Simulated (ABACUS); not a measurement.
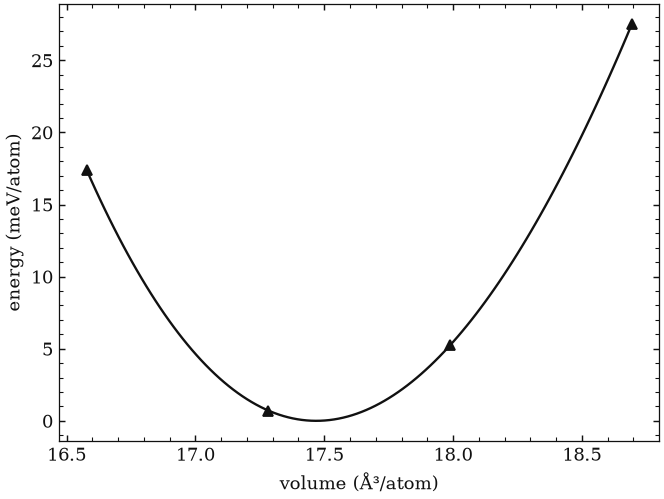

The plot gives the computed energy against volume for Ti, space group P6_3/mmc (No. 194).

The given structure:
```xyz
2
Lattice="2.9500 0.0000 0.0000 -1.4750 2.5548 0.0000 0.0000 0.0000 4.6800" Properties=species:S:1:pos:R:3 pbc="T T T"
Ti    1.4750    0.8516    3.5100
Ti    0.0000    1.7032    1.1700
```

Calculation (ABACUS 3.10.1): DFT in plane waves or numerical atomic orbitals with pseudopotentials, no spin polarisation; energies at scaled volumes of the given cell, shape and fractions fixed, counted from the fit's minimum, third-order Birch-Murnaghan fit. Level: PBE.

k mesh 9×9×6; occupations Fermi–Dirac; smearing width 0.05 eV; potentials PseudoDojo NC SR 0.4.1 PBE standard; wave cutoff 1361 eV; density cutoff 5442 eV; program settings basis DZP.

From this curve and the settings, what does the calculation give for the pressure at the same points?

The pressure falls from 6.53 GPa at volume 16.58 Å³/atom to −6.82 GPa at 18.69 Å³/atom, and changes sign near 17.48 Å³/atom.

| volume (Å³/atom) | pressure (GPa) |
| --- | --- |
| 16.58 | 6.53 |
| 17.28 | 1.23 |
| 17.99 | −3.17 |
| 18.69 | −6.82 |

Limits of the calculation: home made orbitals; shape and atomic fractions are frozen while scaling, which makes layered, chain and framework solids too stiff.

Cost: 5 timed runs behind this (PBE equation of state; inputs of 2 atoms) took 7.5 to 31 s of wall time each (median 7.8 s), on 4 MPI ranks of Intel Xeon Platinum 8175M (Skylake/Cascade Lake). Launch command: `OMP_NUM_THREADS=1 mpirun -np 4 abacus > log`. The hosts were shared with other jobs, which can slow a run.
